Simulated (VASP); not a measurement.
# Density of states of Mg

Magnesium (Mg) (space group P6₃/mmc, No. 194), a = 3.107 Å and c = 5.196 Å. Calculated in VASP with the PBE-D3(BJ) functional (15 × 15 × 8 k-points). The cell was relaxed with PBE-D3(BJ). Zero is the Fermi level.

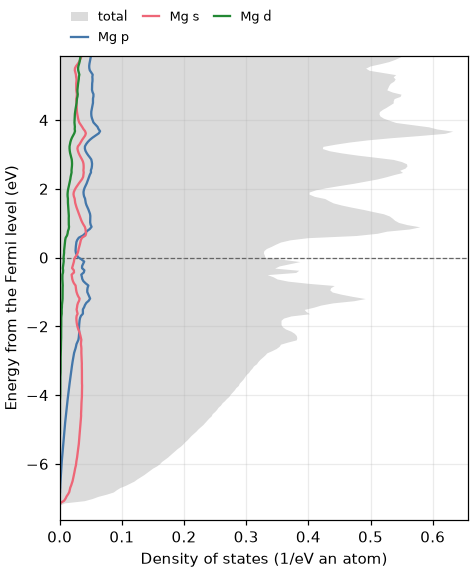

At the Fermi level there are 0.33 states per eV and atom. From about −7.1 eV up to zero the filled states follow one another without a break and hold 2 electrons an atom. What lies between the atoms' spheres is in the total alone.

Measured cost: 7.4 s on 2 MPI ranks of Intel Xeon 6975P-C (Granite Rapids), shared host (VASP, SCF and DOS, PBE+D3(BJ), Mg, 2 atoms, k-mesh 15×15×8, cutoff 400 eV).
